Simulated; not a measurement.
# Relaxation around Br on the O site in In₂O₃

Br on the O site in In₂O₃, a crystal with space group R3̄c: charge state −1, in a supercell of 80 atoms. The atoms were relaxed with r²SCAN.

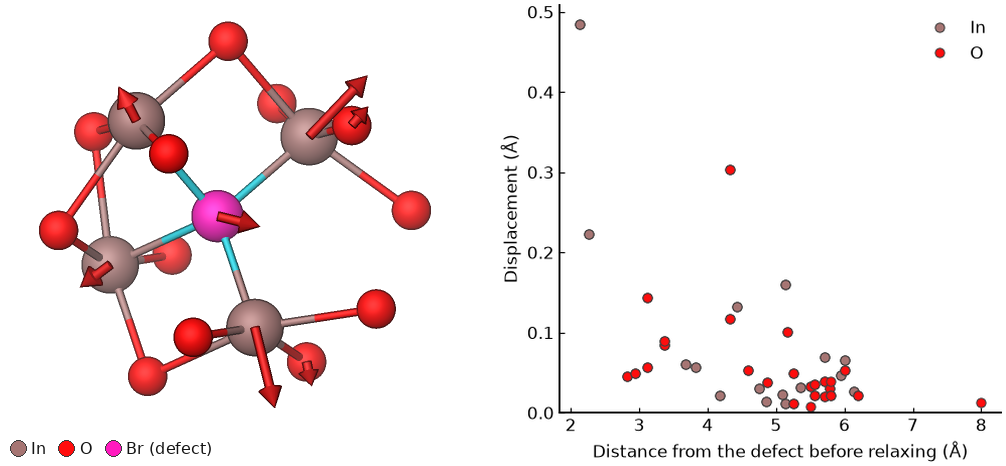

Left: the surroundings of the defect before relaxing, with arrows 3 times as long as the displacements. Right: how far each other atom moves.

The nearest neighbours of the Br atom are four In. Their distance from it grows from 2.19 to 2.58 Å on average. Br itself leaves the site's centre by 0.25 Å. The largest displacement of another atom is 0.49 Å; beyond 5.5 Å, half the shortest distance between a defect and its periodic image, no atom moves by more than 0.07 Å.

Cost of the run (relaxation of atoms, r2SCAN, In32BrO47, 80 atoms, charge -1, k-mesh 1×1×1, cutoff 500 eV): 1.9 min of wall time on 4 threads of Intel Xeon 6975P-C (Granite Rapids), shared host.
